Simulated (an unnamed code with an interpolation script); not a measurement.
# What G₀W₀ does to the density of states of CsPbBr₃

CsPbBr₃ (space group Pm3̄m, No. 221), a = 5.949 Å. PBE levels and G₀W₀ quasiparticle levels, both computed with an electronic-structure code and interpolated to a dense mesh through Wannier functions; each level is drawn as a Gaussian (σ = 0.21 eV), and only the bands next to the gap are shown, the empty ones as far up as the interpolation can be trusted.

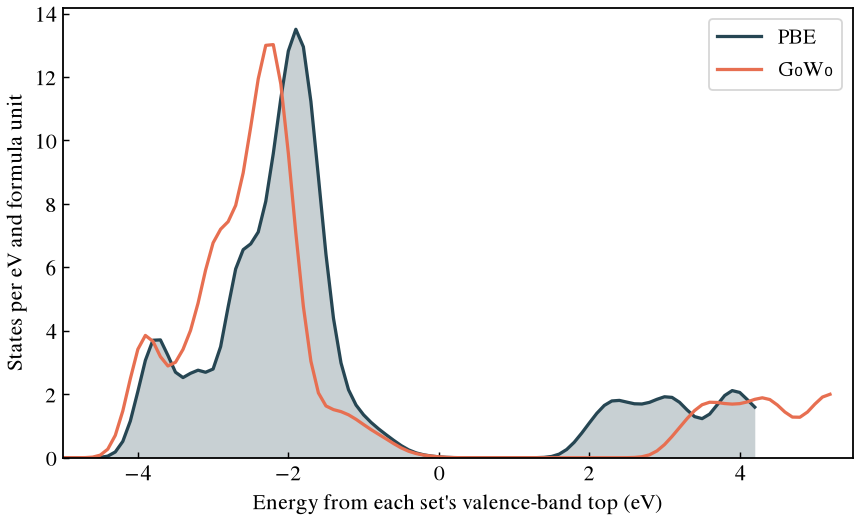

The quasiparticle correction widens the gap from 1.68 to 2.90 eV. Spin–orbit coupling is left out. It splits the 6p states of Pb by over 1 eV, which narrows such gaps, often by several tenths of an eV. Basis and mesh are finite, so the G₀W₀ gap isn't fully converged. It also depends on the PBE levels that it starts from.

Wall times in the study that this comes from, which may hold more runs than are used here (PBE, CsPbBr3, 5 atoms, k-mesh 4×4×4, cutoff 420 eV), all on 1 × NVIDIA GB200 (shared by up to 2 runs) with 16 threads of Arm Neoverse V2, shared host:

| run | empty bands | screening cutoff | frequencies | wall time |
| --- | --- | --- | --- | --- |
| SCF and Wannier overlaps | – | – | – | 5.2 s |
| G0W0 | 1454 | 210 eV | contour deformation | 79 s |
